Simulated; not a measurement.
**AlNH₃ (quartet): one geometry, many settings at distance Al1–H4 along a hydrogen transfer = 1.475 Å**

Aim: run AlNH₃ (quartet) at one geometry under a spread of methods and options, and see what each costs and gives.

Program: an electronic-structure code, Gaussian basis. Level of theory: the settings change from run to run. These are calculated values, not measurements.

20 further runs of the same task are left out: 9 for a known fault of the program, 11 that didn't finish.

### Step 1. The system

The geometry derives from fragments relaxed apart (PBE0/def2-TZVP) and kept rigid, so it is no stationary point. A hydrogen atom is moved between rigid fragments.

5 atoms, charge 0, spin multiplicity 4.

Atoms are counted from 1 here; the program's logs count them from 0.

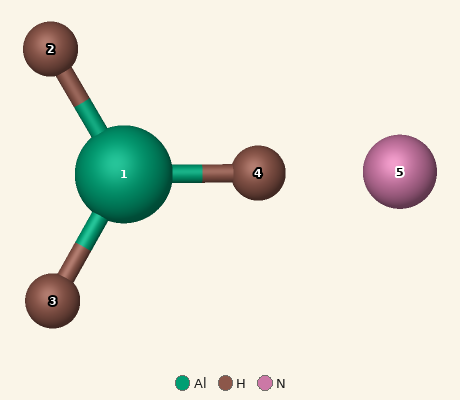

The structure; aluminium teal, hydrogen brown, nitrogen pink; atoms are numbered from 1 in the order of the file.

### Step 2. MRCISD+Q(3,5)/STO-3G

in.yaml reads:

```yaml
crystal:
  periodic: [false, false, false]
  atoms:
    - {symbol: Al, position_ang: [-0.962068, 0.000000, 0.000000]}
    - {symbol: H, position_ang: [-1.754991, 1.373384, 0.000000]}
    - {symbol: H, position_ang: [-1.754991, -1.373384, 0.000000]}
    - {symbol: H, position_ang: [0.512932, 0.000000, 0.000000]}
    - {symbol: N, position_ang: [2.068932, 0.000000, 0.000000]}
basis:
  gaussian: {orbitals: STO-3G}
magnetization: {spin_polarized: false, initial_magnetization: 3}
correlation: {method: fic_mrcisd_q, electrons: outside_noble_gas, active_space: {window: {electrons: 3, orbitals: 5}}}
scf: {lower_state_search: off}
```

On the command line:

```sh
$ dft run in.yaml --threads 1 --pin off --events-out ev --progress --plain --max-ram 2393MiB
```

What it wrote:

```text
Functional definition: HF
  name "HF"
  cite "Fock, Z. Phys. 61, 126 (1930) doi:10.1007/BF01340294"
  parent pbe
  exchange = exact_x
  correlation = 0
these checks for a lower state are left out or cut short: stability, starts, cluster_reference, orbital_swaps, neighbouring_geometries, increment
191 factors; integrals over basis functions are off by at most 3.6e-5 eV
mean field evaluation 1: about -8008.7356 eV, gradient 1.3e1 eV
mean field evaluation 2: about -8008.7773 eV, gradient 1.3e1 eV
mean field evaluation 4: about -8010.9180 eV, gradient 1.2e0 eV
mean field evaluation 8: about -8010.9305 eV, gradient 3.7e-4 eV
mean field -8010.93052034 eV, -294.3962666188 hartree, gradient 2.0e-6 eV, S^2 3.750000; 0 other end points of the search recorded, 0 dependent functions left out
reference -8010.93052034 eV, -294.3962666188 hartree; 13, 10 occupied and 4, 7 virtual orbitals, 191 factors
state -8010.93056419 eV, -294.3962682301 hartree
contracted CI cycle   1: correlation 0.00000000 eV, 0.0000000000 hartree, residual 7.33e0 eV
contracted CI cycle   2: correlation -1.41536280 eV, -0.0520136237 hartree, residual 1.46e0 eV
contracted CI cycle   3: correlation -1.46836497 eV, -0.0539614173 hartree, residual 3.50e-1 eV
contracted CI cycle   4: correlation -1.47165778 eV, -0.0540824257 hartree, residual 1.16e-1 eV
contracted CI cycle   5: correlation -1.47202727 eV, -0.0540960043 hartree, residual 4.33e-2 eV
contracted CI cycle   6: correlation -1.47207267 eV, -0.0540976728 hartree, residual 1.19e-2 eV
contracted CI cycle   7: correlation -1.47207586 eV, -0.0540977900 hartree, residual 3.45e-3 eV
contracted CI cycle   8: correlation -1.47207610 eV, -0.0540977987 hartree, residual 8.88e-4 eV
state -8010.93056419 eV, -294.3962682301 hartree; corrected -8012.46626185 eV, -294.4527040783 hartree
WARN: 2 active orbitals are nearly empty or full. The corrections depend on them more than the energy does, and are more stable in an active space without them
Total energy: -8012.46626185 eV, -294.4527040783 hartree
Checks for a lower state left out: stability, starts, cluster_reference, orbital_swaps, neighbouring_geometries, increment
```

Wall time 0.57 s (1 thread of Arm Neoverse V1, shared host).

From the report: 4 determinants; active occupations 1.00, 1.00, 1.00, 0.00, 0.00. The report marks this result as in doubt.

### Step 3. MP2 on ROHF/STO-3G

Edit in.yaml of step 2 so:

```diff
@@ -11,3 +11,3 @@
 magnetization: {spin_polarized: false, initial_magnetization: 3}
-correlation: {method: fic_mrcisd_q, electrons: outside_noble_gas, active_space: {window: {electrons: 3, orbitals: 5}}}
-scf: {lower_state_search: off}
+correlation: {method: mp2, electrons: outside_noble_gas}
+output: {forces: true}
```

Launched as before.

What it wrote:

```text
Functional definition: HF
  name "HF"
  cite "Fock, Z. Phys. 61, 126 (1930) doi:10.1007/BF01340294"
  parent pbe
  exchange = exact_x
  correlation = 0
191 factors; integrals over basis functions are off by at most 3.6e-5 eV
mean field evaluation 1: about -8008.7356 eV, gradient 1.3e1 eV
mean field evaluation 2: about -8008.7773 eV, gradient 1.3e1 eV
mean field evaluation 4: about -8010.9180 eV, gradient 1.2e0 eV
mean field evaluation 8: about -8010.9305 eV, gradient 3.7e-4 eV
mean field -8010.93052034 eV, -294.3962666188 hartree, gradient 2.0e-6 eV, S^2 3.750000; 0 other end points of the search recorded, 0 dependent functions left out
mean field evaluation 16: about -8010.9562 eV, gradient 1.3e0 eV
6 core orbitals not correlated: weight in the atoms' cores, before any rotation towards them, 0.999 or more for the frozen orbitals, at most 0.000 for the correlated occupied ones
reference -8010.93052034 eV, -294.3962666188 hartree; 7, 4 occupied and 4, 7 virtual orbitals, 191 factors
second order -0.98193831 eV of doubles, -0.02643444 eV of singles
the calculation of the forces begins
Total energy: -8011.93889309 eV, -294.4333236338 hartree
Atom 0 at    -0.962068     0.000000     0.000000 Å, force    -3.204471    -0.000000    -0.000000 eV/Å
Atom 1 at    -1.754991     1.373384     0.000000 Å, force     0.903255    -1.709957     0.000000 eV/Å
Atom 2 at    -1.754991    -1.373384     0.000000 Å, force     0.903255     1.709957    -0.000000 eV/Å
Atom 3 at     0.512932     0.000000     0.000000 Å, force    -1.708656    -0.000000     0.000000 eV/Å
Atom 4 at     2.068932     0.000000     0.000000 Å, force     3.106617     0.000000    -0.000000 eV/Å
Dipole moment:     0.019291     0.000000    -0.000000 e Å
```

Wall time 0.15 s (1 thread of Arm Neoverse V1, shared host).

### Step 4. BCCD on UHF/STO-3G

Edit in.yaml of step 3 so:

```diff
@@ -10,4 +10,4 @@
   gaussian: {orbitals: STO-3G}
-magnetization: {spin_polarized: false, initial_magnetization: 3}
-correlation: {method: mp2, electrons: outside_noble_gas}
-output: {forces: true}
+magnetization: {spin_polarized: true, initial_magnetization: 3}
+correlation: {method: bccd, electrons: all}
+accuracy: high
```

The command is unchanged.

What it wrote:

```text
Functional definition: HF
  name "HF"
  cite "Fock, Z. Phys. 61, 126 (1930) doi:10.1007/BF01340294"
  parent pbe
  exchange = exact_x
  correlation = 0
272 factors; integrals over basis functions are off by at most 3.1e-9 eV
mean field evaluation 1: about -8009.2440 eV, gradient 1.1e1 eV
mean field evaluation 2: about -8009.2862 eV, gradient 1.1e1 eV
mean field evaluation 4: about -8010.9566 eV, gradient 1.3e0 eV
mean field evaluation 8: about -8010.9827 eV, gradient 6.2e-2 eV
mean field evaluation 16: about -8010.7132 eV, gradient 3.7e0 eV
mean field -8010.98282511 eV, -294.3981887838 hartree, gradient 2.0e-8 eV, S^2 3.757322; 0 other end points of the search recorded, 0 dependent functions left out
reference -8010.98282511 eV, -294.3981887838 hartree; 13, 10 occupied and 4, 7 virtual orbitals, 272 factors
second order -1.17978737 eV of doubles, -0.00000000 eV of singles
cycle   1  -1.47849295 eV  change   -3.0e-1 eV  update   4.7e-2
cycle   2  -1.65337447 eV  change   -1.7e-1 eV  update   1.9e-2
cycle   3  -1.65460028 eV  change   -1.2e-3 eV  update   3.8e-3
cycle   4  -1.65691589 eV  change   -2.3e-3 eV  update   2.1e-3
cycle   5  -1.65749397 eV  change   -5.8e-4 eV  update   7.6e-4
cycle   6  -1.65751952 eV  change   -2.6e-5 eV  update   2.9e-4
cycle   7  -1.65758585 eV  change   -6.6e-5 eV  update   1.1e-4
cycle   8  -1.65761166 eV  change   -2.6e-5 eV  update   4.0e-5
cycle   9  -1.65759755 eV  change    1.4e-5 eV  update   1.7e-5
cycle  10  -1.65760008 eV  change   -2.5e-6 eV  update   6.7e-6
cycle  11  -1.65760034 eV  change   -2.6e-7 eV  update   2.6e-6
cycle  12  -1.65760082 eV  change   -4.8e-7 eV  update   1.0e-6
cycle  13  -1.65760039 eV  change    4.3e-7 eV  update   4.6e-7
cycle  14  -1.65760028 eV  change    1.1e-7 eV  update   1.3e-7
cycle  15  -1.65760032 eV  change   -4.1e-8 eV  update   5.4e-8
cycle  16  -1.65760032 eV  change   -1.8e-9 eV  update   2.5e-8
cycle  17  -1.65760032 eV  change   -5.4e-9 eV  update   1.4e-8
cycle  18  -1.65760016 eV  change    1.7e-7 eV  update   4.1e-8
cycle  19  -1.65760009 eV  change    7.2e-8 eV  update   1.6e-8
cycle  20  -1.65760007 eV  change    1.4e-8 eV  update   5.5e-9
cycle  21  -1.65760007 eV  change    1.7e-9 eV  update   2.7e-9
Total energy: -8012.64042518 eV, -294.4591044628 hartree
```

Wall time 0.57 s (1 thread of Arm Neoverse V1, shared host).

From the report: ⟨S²⟩ of the determinant 3.757 (pure quartet: 3.75); correlation -1.6576 eV; largest double amplitude 0.07.

### Step 5. CCSD on UHF/def2-SVP

Edit in.yaml of step 4 so:

```diff
@@ -9,5 +9,5 @@
 basis:
-  gaussian: {orbitals: STO-3G}
+  gaussian: {orbitals: def2-SVP}
 magnetization: {spin_polarized: true, initial_magnetization: 3}
-correlation: {method: bccd, electrons: all}
-accuracy: high
+correlation: {method: ccsd, electrons: outside_noble_gas}
+output: {forces: true}
```

Same command.

What it wrote:

```text
Functional definition: HF
  name "HF"
  cite "Fock, Z. Phys. 61, 126 (1930) doi:10.1007/BF01340294"
  parent pbe
  exchange = exact_x
  correlation = 0
455 factors; integrals over basis functions are off by at most 2.1e-3 eV
mean field evaluation 1: about -8103.5276 eV, gradient 9.2e0 eV
mean field evaluation 2: about -8103.5516 eV, gradient 9.3e0 eV
mean field evaluation 4: about -8104.7902 eV, gradient 1.1e0 eV
mean field evaluation 8: about -8104.8235 eV, gradient 8.5e-4 eV
mean field evaluation 16: about -8104.7422 eV, gradient 1.1e0 eV
mean field -8104.82350337 eV, -297.8467701023 hartree, gradient 9.3e-6 eV, S^2 3.764079; 0 other end points of the search recorded, 0 dependent functions left out
6 core orbitals not correlated: weight in the atoms' cores, before any rotation towards them, 1.000 or more for the frozen orbitals, at most 0.000 for the correlated occupied ones
reference -8104.82350337 eV, -297.8467701023 hartree; 7, 4 occupied and 34, 37 virtual orbitals, 455 factors
second order -4.22007761 eV of doubles, -0.00000000 eV of singles
cycle   1  -4.99201028 eV  change   -7.7e-1 eV  update   5.9e-2
cycle   2  -5.25870627 eV  change   -2.7e-1 eV  update   2.2e-2
cycle   3  -5.27158213 eV  change   -1.3e-2 eV  update   7.6e-3
cycle   4  -5.27152623 eV  change    5.6e-5 eV  update   3.3e-3
cycle   5  -5.27250821 eV  change   -9.8e-4 eV  update   1.6e-3
cycle   6  -5.27269831 eV  change   -1.9e-4 eV  update   6.2e-4
cycle   7  -5.27273438 eV  change   -3.6e-5 eV  update   2.1e-4
cycle   8  -5.27279648 eV  change   -6.2e-5 eV  update   7.6e-5
cycle   9  -5.27279002 eV  change    6.5e-6 eV  update   3.2e-5
cycle  10  -5.27278428 eV  change    5.7e-6 eV  update   1.4e-5
cycle  11  -5.27278417 eV  change    1.1e-7 eV  update   6.2e-6
cycle  12  -5.27278489 eV  change   -7.2e-7 eV  update   2.1e-6
the calculation of the forces begins
Total energy: -8110.09628826 eV, -298.0405413730 hartree
Atom 0 at    -0.962068     0.000000     0.000000 Å, force    -2.685218    -0.000000    -0.000000 eV/Å
Atom 1 at    -1.754991     1.373384     0.000000 Å, force    -0.028857    -0.041291     0.000000 eV/Å
Atom 2 at    -1.754991    -1.373384     0.000000 Å, force    -0.028857     0.041291     0.000000 eV/Å
Atom 3 at     0.512932     0.000000     0.000000 Å, force     0.639651     0.000000     0.000000 eV/Å
Atom 4 at     2.068932     0.000000     0.000000 Å, force     2.103282    -0.000000     0.000000 eV/Å
Dipole moment:    -0.010543     0.000000     0.000000 e Å
```

It took 2.5 s on 1 thread of Arm Neoverse V1, shared host.

From the report: ⟨S²⟩ of the determinant 3.764 (pure quartet: 3.75); correlation -5.2728 eV; T1 0.013; largest double amplitude 0.03.

### Step 6. The runs in one table

 † marks a result that the program doubts.

| level | correlated | functions | energy (eV) | time |
| --- | --- | --- | --- | --- |
| MRCISD+Q(3,5)/STO-3G † | outside noble gas | 17 | -8012.4663 | 0.57 s |
| MP2 on ROHF/STO-3G | outside noble gas | 17 | -8011.9389 | 0.15 s |
| BCCD on UHF/STO-3G | all | 17 | -8012.6404 | 0.57 s |
| CCSD on UHF/def2-SVP | outside noble gas | 47 | -8110.0963 | 2.5 s |

### Step 7. Summary of results

| quantity | value |
| --- | --- |
| runs | 4 |
| quickest | MP2 on ROHF/STO-3G, 0.15 s |
| slowest | CCSD on UHF/def2-SVP, 2.5 s |

What this shows: Total energies in different bases, with other cores or another treatment of relativity can't be set against each other. CCSD on UHF/def2-SVP took 17 times as long as MP2 on ROHF/STO-3G; the jobs differ in more than the method.
